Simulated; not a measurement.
**Where Ta_Zr puts its levels in the gap of ZrO2 (P2_1/c)**

Charge states of Ta_Zr in ZrO2 (P2_1/c), set against the band edges. Model: a cell of 96 host atoms with 1 Zr taken out and 1 Ta put in.

Calculated with an electronic-structure code; place-levels on r2SCAN runs: charge-transition levels and formation energies with image-charge correction and potential alignment at the atomic sites; PAW set soft_1.

## (1) Set-up

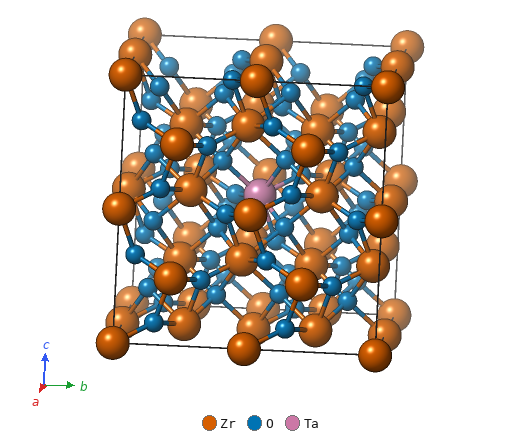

Start, viewed slightly off an axis; zirconium orange, oxygen blue, tantalum pink. Bonds to atoms that aren't drawn are left out. Some periodic images of atoms are drawn too.

The cell holds 96 atoms: 31 Zr, 64 O and 1 Ta. Its edges and angles: a = 10.304 Å, b = 10.454 Å, c = 10.658 Å, α = 90.0°, β = 99.4°, γ = 90.0°. It derives from ZrO2 (space group P2_1/c). Nearest the centre at fractional (0.638, 0.521, 0.605): Ta88 at 0.00 Å, O90 at 2.05 Å, O24 at 2.07 Å, O68 at 2.15 Å, O77 at 2.16 Å, O91 at 2.17 Å, O93 at 2.26 Å, O58 at 2.27 Å.

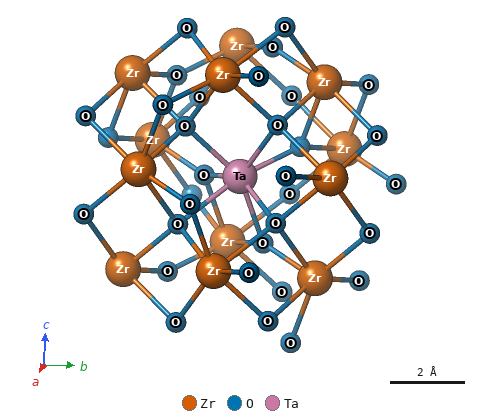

The atoms within 5 Å of the centre.

The host's dielectric constants go in as inputs: principal values (4.99, 5.46, 5.48) for the electrons alone, principal values (17.55, 22.75, 24.92) with the ions, computed on the host (DFPT, PBEsol, on the r2SCAN cell), and a cell off the functional's own equilibrium shifts the ionic part.

The cell's shortest repeat is 10.3 Å.

## (2) Charge states

Levels follow from differences of total energies between charge states, each relaxed by itself.

Each atom starts 0.05 Å or so off its site in a random direction. Forces are taken at one point at (¼, ¼, ¼). The cell holds 1 electron more than the neutral one, with a uniform background that keeps it neutral on the whole.

The sampling was tested on the host first: at the k-points planned (1x1x1 shifted 0.25 0.25 0.25) its energy lies 0.000 eV an atom from the dense-mesh value, under the bound of 0.02 eV set for this test; that bounds the host's error, not the defect's.

One state's input; the others differ in charge, spin, start and seed, and in occupations where the table says so.

The input, qm1.relax/input.yaml:

```yaml
crystal:
  lattice:
    - [5.15224356, 0.0, 0.00176417]
    - [0.0, 5.22701853, 0.0]
    - [-0.87177064, 0.0, 5.25741753]
  atoms:
    - { symbol: Zr, position: [0.7238563, 0.95788826, 0.79024022] }
    - { symbol: Zr, position: [0.7238563, 0.54211174, 0.29024022] }
    - { symbol: Zr, position: [0.2761437, 0.45788826, 0.70975978] }
    - { symbol: Zr, position: [0.2761437, 0.04211174, 0.20975978] }
    - { symbol: O, position: [0.06920479, 0.16631108, 0.84402479] }
    - { symbol: O, position: [0.06920479, 0.33368892, 0.34402479] }
    - { symbol: O, position: [0.55039684, 0.25737204, 0.0220931] }
    - { symbol: O, position: [0.44960316, 0.75737204, 0.4779069] }
    - { symbol: O, position: [0.55039684, 0.24262796, 0.5220931] }
    - { symbol: O, position: [0.44960316, 0.74262796, 0.9779069] }
    - { symbol: O, position: [0.93079521, 0.66631108, 0.65597521] }
    - { symbol: O, position: [0.93079521, 0.83368892, 0.15597521] }
  supercell: [2, 2, 2]
  defects: [{ substitution: { at: 87, symbol: Ta } }]
total_charge: -1
basis:
  ecutwfc: 500
  xc_grid: 2
hamiltonian:
  xc: r2scan
  pseudopotentials: { kind: paw, paw: { folder: soft_1 } }
kpoints:
  mp_grid: { grid: [1, 1, 1], shift: [0.25, 0.25, 0.25] }
scf:
  occupations: { method: fixed }
  max_iter: 80
output:
  forces: true
  charged_corrections:
    epsilon: [[5.41, 0.0, 0.17], [0.0, 5.46, 0.0], [0.17, 0.0, 5.06]]
    static_epsilon: [[24.57, 0.0, 1.56], [0.0, 22.75, 0.0], [1.56, 0.0, 17.9]]
relax:
  f_tol: 0.02
  max_steps: 80
  random_displacement: { amplitude: 0.05, seed: 4175 }
checkpoint:
  write: "../qm1.relax.run"
  compress: false
  write_wavefunctions: true
  write_every: 100000
```

On the command line:

```console
dft run input.yaml --threads 4 --pin off --max-ram 15073MiB --backend cpu --events-out ev --progress --plain --runs-dir out
```

The relaxed structure is kept and the sampling changed to a 2×2×2 shifted mesh.

The run of this state that the levels use, under r2SCAN:

The input, qm1.point/input.yaml:

```yaml
crystal:
  checkpoint: "../qm1.relax.run"
  host: checkpoint
total_charge: -1
basis:
  ecutwfc: 500
  xc_grid: 2
hamiltonian:
  xc: r2scan
  pseudopotentials: { kind: paw, paw: { folder: soft_1 } }
kpoints:
  mp_grid: { grid: [2, 2, 2], shift: [0.5, 0.5, 0.5] }
scf:
  occupations: { method: fermi_dirac, width: 0.01 }
  max_iter: 80
output:
  forces: true
  eigenvalues: true
  charged_corrections:
    epsilon: [[5.41, 0.0, 0.17], [0.0, 5.46, 0.0], [0.17, 0.0, 5.06]]
    static_epsilon: [[24.57, 0.0, 1.56], [0.0, 22.75, 0.0], [1.56, 0.0, 17.9]]
    defect_position: [0.638072, 0.521056, 0.60488]
  eigenstates: { localisation: true }
  populations: true
  band_densities: [{ bands: [v1, v1] }, { bands: [c1, c1] }]
  write_density: true
  write_potential: true
  volumetric_format: npy
checkpoint:
  read: "../qm1.relax.run"
  write: "../qm1.point.run"
  compress: false
  write_wavefunctions: false
  write_every: 100000
```

Relaxations under r2SCAN at one point at (¼, ¼, ¼); times on 4 threads of Arm Neoverse V2, shared host:

| charge | moment (μB) | occupations | outcome | steps | largest displacement against the far atoms (Å) | time |
| --- | --- | --- | --- | --- | --- | --- |
| −1 | 0 | fixed | converged | 7 | 0.11 | 5.7 min |
| 0 | 1 | fixed | converged | 8 | 0.10 | 16 min |
| +1 | 0 | fixed | converged | 7 | 0.12 | 5.3 min |
| −1 | 2 | fixed | converged | 8 | 0.07 | 16 min |

Single points under r2SCAN at a 2×2×2 shifted mesh; times on 4 threads of Arm Neoverse V2, shared host:

```csv
charge,moment (μB),occupations,outcome,time
−1,0,fermi-dirac,converged,4.7 min
0,1,fermi-dirac,converged,12 min
+1,0,fermi-dirac,converged,4.2 min
−1,2,fermi-dirac,converged,11 min
```

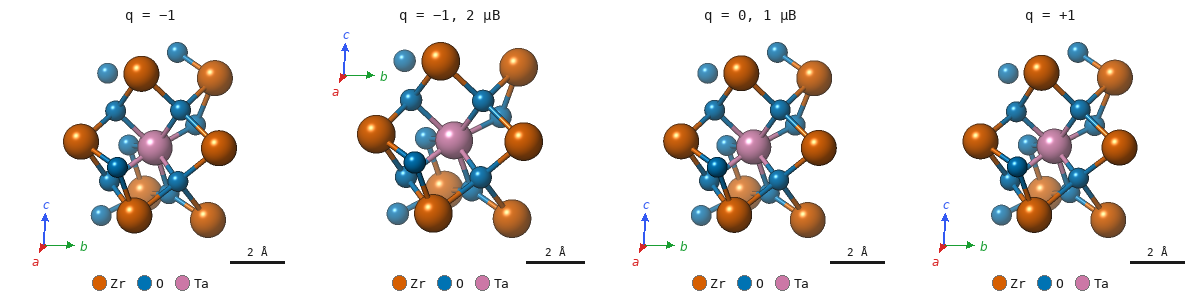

The structures near the centre after relaxation with r2SCAN, by charge. Bonds to atoms that aren't drawn are left out.

Distances (Å) from Ta88 to the nearest atoms after relaxation with r2SCAN:

```csv
charge,moment (μB),1.,2.,3.,4.,5.,6.
−1,0,O 2.01,O 2.03,O 2.04,O 2.13,O 2.16,O 2.19
−1,2,O 2.06,O 2.07,O 2.10,O 2.17,O 2.17,O 2.22
0,1,O 2.00,O 2.04,O 2.07,O 2.12,O 2.13,O 2.21
+1,0,O 1.94,O 1.97,O 2.05,O 2.07,O 2.07,O 2.19
```

## (3) place-levels, r2SCAN

A charged cell interacts with its images and the background, and its potential has another zero than the host's. place-levels removes the first by a point-charge model, screened by the static dielectric constant since the ions have relaxed around the charge, and the second by comparing potentials at atoms far from the defect.

The host is a run of the defect-free crystal in the same cutoffs, grids and k-points, so that basis and sampling errors cancel in part in the differences. The host is run in a cell of 12 atoms on a matching mesh. Its band edges are searched through the zone by a band path, so the gap is smaller than, or equal to, that on the mesh. Chemical potentials are energies per atom of Zr (hcp) and Ta (bcc), run with the same functional and cutoff.

The input, levels.point.yaml:

```yaml
host:
  run: host.point.run
states: [qm1.point.run, q0_M1.point.run, qp1.point.run, qm1_M2.point.run]
geometry_from:
  qm1.point.run: qm1.relax.run
  q0_M1.point.run: q0_M1.relax.run
  qp1.point.run: qp1.relax.run
  qm1_M2.point.run: qm1_M2.relax.run
  host.point.run: host.relax.run
chemical_potentials:
  Zr:
    energy: -4195.051571
    dataset: "<sha256 of the dataset>"
  Ta:
    energy: -9945.170238
    dataset: "<sha256 of the dataset>"
epsilon:
  - [5.41, 0.0, 0.17]
  - [0.0, 5.46, 0.0]
  - [0.17, 0.0, 5.06]
static_epsilon:
  - [24.57, 0.0, 1.56]
  - [0.0, 22.75, 0.0]
  - [1.56, 0.0, 17.9]
vertical:
  - { from: qm1.point.run, to: qm1.point_neutral.run }
  - { from: qp1.point.run, to: qp1.point_neutral.run }
  - { from: qm1_M2.point.run, to: qm1_M2.point_neutral.run }
```

On the command line:

```console
dft place-levels levels.point.yaml -- --threads 4 --pin off --max-ram 15073MiB
```

Numbers of over 12 decimals in the logs are rounded to 6 here.

The log of the run:

```text
[... repeated set-up lines and file paths are left out, and long positions are rounded to six places ...]
(+1/0) 3.896 eV above the valence edge, 0.262 eV under the conduction edge
(0/-1) 4.213 eV above the valence edge, in the conduction band
formation energy of charge +1: -0.705 eV with the Fermi level at the valence edge
formation energy of charge 0: +3.191 eV with the Fermi level at the valence edge
formation energy of charge -1: +7.403 eV with the Fermi level at the valence edge
vertical -1 to 0: no energy, since no alignment is typed
  the change from vertical[0].from (qm1.point.run) to vertical[0].to (qm1.point_neutral.run): by its potential at epsilon [[5.41, 0, 0.17], [0, 5.46, 0], [0.17, 0, 5.06]] it stands at 0.692 0.546 0.601, with an rms radius of about 5.5 Å (3.8 3.2 2.4 Å across [...]
vertical +1 to 0: no energy, since no alignment is typed
  the change from vertical[1].from (qp1.point.run) to vertical[1].to (qp1.point_neutral.run): by its potential at epsilon [[5.41, 0, 0.17], [0, 5.46, 0], [0.17, 0, 5.06]] it stands at 0.617 0.502 0.587, with an rms radius of about 4.4 Å (2.7 2.7 2.2 Å across [...]
vertical -1 to 0: no energy, since no alignment is typed
  the change from vertical[2].from (qm1_M2.point.run) to vertical[2].to (qm1_M2.point_neutral.run): by its potential at epsilon [[5.41, 0, 0.17], [0, 5.46, 0], [0.17, 0, 5.06]] it stands at 0.653 0.571 0.634, with an rms radius of about 2.9 Å (1.7 1.8 1.6 Å [...]
  edges by r2scan, gap 4.159 eV; the host is sampled to repeats of 27.12 Å
  the defect's cells are sampled to repeats of 27.12 Å, like sampling
  charge +1: -176585.1154 eV with its correction of +0.079 eV, at epsilon [[24.57, 0, 1.56], [0, 22.75, 0], [1.56, 0, 17.9]], aligned at sites: -0.0113 eV, mean over 48 atomic sites at or beyond 5.15 Å from the defect at [0.6381, 0.5211, 0.6049], with [...]
  charge 0: +0.000 eV for its dipole among its images, +0.000 omitted
  charge -1: -176556.9576 eV with its correction of +0.051 eV, at epsilon [[24.57, 0, 1.56], [0, 22.75, 0], [1.56, 0, 17.9]], aligned at sites: +0.0393 eV, mean over 48 atomic sites at or beyond 5.15 Å from the defect at [0.6381, 0.5211, 0.6049], with [...]
  charge -1: states[0] (qm1.point.run) stands 0.151 eV higher, with a moment of 0.00 μB against 2.00
  of states[2] (qp1.point.run): it parts from the run at its places by a charge that spreads by about 2.7 Å along one vector (1.8 Å or more is wide), by its potential at epsilon [[5.41, 0, 0.17], [0, 5.46, 0], [0.17, 0, 5.06]], taken for that of held ions [...]
  of states[1] (q0_M1.point.run): stability_check_not_made
  of states[3] (qm1_M2.point.run): it parts from the run at its places by a charge that spreads by about 1.8 Å along one vector (1.8 Å or more is wide), by its potential at epsilon [[5.41, 0, 0.17], [0, 5.46, 0], [0.17, 0, 5.06]], taken for that of held ions [...]
  of states[0] (qm1.point.run): it parts from the run at its places by a charge that spreads by about 3.8 Å along one vector (1.8 Å or more is wide), by its potential at epsilon [[5.41, 0, 0.17], [0, 5.46, 0], [0.17, 0, 5.06]], taken for that of held ions [...]
  of vertical[0].from (qm1.point.run): its displacements don't fall off away from the defect: farther atoms stand 0.01 Å off the host's places. [...]
  of vertical[0].to (qm1.point_neutral.run): its displacements don't fall off away from the defect: farther atoms stand 0.01 Å off the host's places. [...]
  of vertical[1].from (qp1.point.run): its displacements don't fall off away from the defect: farther atoms stand 0.011 Å off the host's places. [...]
  of vertical[1].to (qp1.point_neutral.run): its displacements don't fall off away from the defect: farther atoms stand 0.011 Å off the host's places. [...]
  of vertical[2].from (qm1_M2.point.run): stability_check_not_made; [...]
  of vertical[2].to (qm1_M2.point_neutral.run): it set out from the moments of a save, which an earlier run chose (saved_moments_taken); stability_check_not_made
```

Elapsed: 0.44 s, on 4 threads of Arm Neoverse V2, shared host.

Levels between the charges placed, in eV above the valence top:

|  | gap (eV) | (+1/0) | (0/−1) |
| --- | --- | --- | --- |
| r2SCAN | 4.16 | 3.90 | 4.21 |

Corrections by state:

```
charge  moment (μB)  image terms and alignment (eV)  band filling (eV)                                  ε used  over the lowest of its charge, as the program ranks them, band filling apart (eV)
    +1          0.0                           0.079                  -  principal values (17.55, 22.75, 24.92)                                                                              0.000
     0          1.0                           0.000                  -                                       -                                                                              0.000
    −1          2.0                           0.051                  -  principal values (17.55, 22.75, 24.92)                                                                              0.000
    −1          0.0                           0.030                  -  principal values (17.55, 22.75, 24.92)                                                                              0.151
```

The charged structures listed were also run neutral, and place-levels reads from each pair, by the potential or the spins, how wide the charge is by which they differ; that can be the carrier of either run.

```csv
charge,rms radius (Å),spread where it is widest against the cell (Å),wide from (Å),reading
+1,4.4,2.70,1.76,wide
−1,2.9,1.82,1.81,wide
```

The neutral runs of these pairs need not share the spin of the lowest neutral state, and very wide values only mean spread over the cell.

From the program's caveats on the states, each cut to its opening words:

- charge +1: it parts from the run at its places by a charge that spreads by about 2.7 Å along one vector (1.8 Å or more is wide), by its potential at epsilon [[5.41, 0, [...]
- charge +1: its displacements don't fall off away from the defect: farther atoms stand 0.011 Å off the host's places
- charge 0 (1 μB), −1 (2 μB): flagged: stability check not made
- charge −1 (2 μB): it parts from the run at its places by a charge that spreads by about 1.8 Å along one vector (1.8 Å or more is wide), by its potential at epsilon [[5.41, 0, [...]
- charge −1: it parts from the run at its places by a charge that spreads by about 3.8 Å along one vector (1.8 Å or more is wide), by its potential at epsilon [[5.41, 0, [...]
- charge −1: its displacements don't fall off away from the defect: farther atoms stand 0.01 Å off the host's places

The host's formation energy from the elements is -3.743 eV per atom; it sets how far the chemical potentials can move.

Limit set by the element alone; other compounds of these elements are not counted. Chemical potentials from the elements' reference states: O 0.00 eV, Zr -11.23 eV, Ta 0.00 eV. Formation energies (O-rich), with the Fermi level at the valence top and at the conduction bottom (gap 4.16 eV):

| charge | at valence top (eV) | at conduction bottom (eV) | correction included (eV) |
| --- | --- | --- | --- |
| +1 | -11.93 | -7.77 | 0.08 |
| 0 | -8.04 | -8.04 | 0.00 |
| −1 | -3.82 | -7.98 | 0.05 |

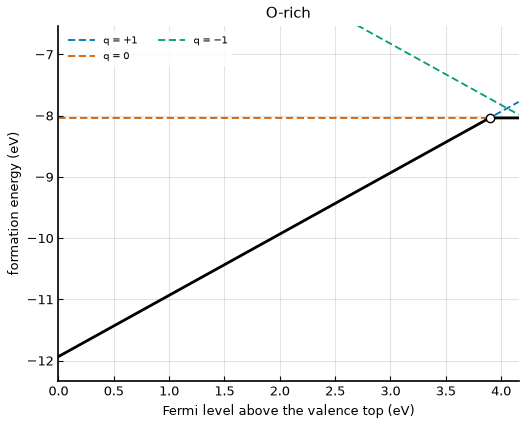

Formation energy against Fermi level; the thick line follows the lowest charge state and circles mark the transition levels.

Limit set by the element alone; other compounds of these elements are not counted. Chemical potentials from the elements' reference states: Zr 0.00 eV, O -5.61 eV, Ta 0.00 eV. Formation energies (Zr-rich), with the Fermi level at the valence top and at the conduction bottom (gap 4.16 eV):

```csv
charge,at valence top (eV),at conduction bottom (eV),correction included (eV)
+1,-0.71,3.45,0.08
0,3.19,3.19,0.00
−1,7.40,3.24,0.05
```

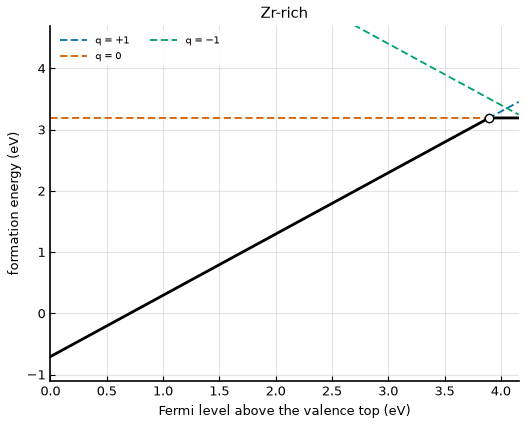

Formation energy against Fermi level; the thick line follows the lowest charge state and circles mark the transition levels.

## (4) The same at the relaxations' own k-points

The relaxations' own energies give the levels at their sampling, for comparison.

The input, levels.relax_mesh.yaml:

```yaml
host:
  run: host.relax.run
states: [qm1.relax.run, q0_M1.relax.run, qp1.relax.run, qm1_M2.relax.run]
chemical_potentials:
  Zr:
    energy: -4195.051571
    dataset: "<sha256 of the dataset>"
  Ta:
    energy: -9945.170238
    dataset: "<sha256 of the dataset>"
```

On the command line:

```console
dft place-levels levels.relax_mesh.yaml -- --threads 4 --pin off --max-ram 15073MiB
```

The log of the run:

```text
(+1/0) 3.897 eV above the valence edge, 0.262 eV under the conduction edge
(0/-1) 4.209 eV above the valence edge, in the conduction band
formation energy of charge +1: -0.706 eV with the Fermi level at the valence edge
formation energy of charge 0: +3.191 eV with the Fermi level at the valence edge
formation energy of charge -1: +7.399 eV with the Fermi level at the valence edge
  edges by r2scan, gap 4.159 eV; the host is sampled to repeats of 14.68 Å
[... the lines on each state left out ...]
```

The job ended after 0.13 s (4 threads).

Levels between neighbouring charges, in eV above the valence top:

|  | gap (eV) | (+1/0) | (0/−1) |
| --- | --- | --- | --- |
| one point at (¼, ¼, ¼) | 4.16 | 3.90 | 4.21 |
| a 2×2×2 shifted mesh | 4.16 | 3.90 | 4.21 |

Going from one point at (¼, ¼, ¼) to a 2×2×2 shifted mesh moves the levels that carry no band-filling term by up to 0.00 eV and formation energies against the elements by up to 0.00 eV.

## (5) Results

```
gap of the host                                                          : 4.16 eV (r2SCAN)
level (plus 1/0)                                                         : 3.90 eV above the valence top
level (0/minus 1)                                                        : 4.21 eV above the valence top, past the conduction bottom
lowest of the charges placed, just above the valence top (0.02 eV)       : +1
lowest of the charges placed, just below the conduction bottom (0.02 eV) : 0
lowest formation energy at mid-gap of the charges run, O-rich            : -9.85 eV
lowest formation energy at mid-gap of the charges run, Zr-rich           : 1.37 eV
```

**Reading.** Of the charges placed (−1, 0 and +1), the lowest changes at 3.90 eV (+1/0) above the valence top, in a gap of 4.16 eV. (0/−1) lies 0.05 eV from a band edge, less than the doubt on such levels. Charges above +1 were not placed, so these runs say nothing of levels that involve them. States placed: +1 at 0 μB; 0 at 1 μB; −1 at 2 μB and 0 μB. Other spin states or structures, where not listed, weren't placed. Ta is taken at its element; compounds, which aren't counted here, bound the chemical potentials and would shift these formation energies. The lowest formation energy (O-rich) is negative across the gap, so the defect would form by itself: these chemical potentials lie beyond what competing compounds allow, or the host is unstable against it. Going from one point at (¼, ¼, ¼) to a 2×2×2 shifted mesh moves the levels that carry no band-filling term by up to 0.00 eV and formation energies against the elements by up to 0.00 eV. What this leaves open: r2SCAN makes the gap too small and tends to spread out bound carriers; where a gas molecule sets a chemical potential or the host's formation energy, its binding is uncorrected; spin–orbit coupling, which can matter with heavy atoms, is left out; force components of up to 0.13 eV/Å remain in a run at the final settings.

[Logs are printed without paths, hosts, clocks, repeated set-up lines and the standing remarks that a program may print on its own settings, such as how far it seeks lower states.]

[Hosts, paths, dates, database ids (printed as entryN), source tags and the programs' standing remarks are cut or masked in the printed files.]

[Where a table of states has a column of steps, it counts the stored structures, which are thinned; the runs took as many ionic steps or more.]

[A defect's name tells the site on which it was built; relaxed atoms can leave that site.]

[For some hosts the program warned that the k-mesh of the response run may be too coarse for force constants and the static dielectric constant; such warnings are not shown here.]
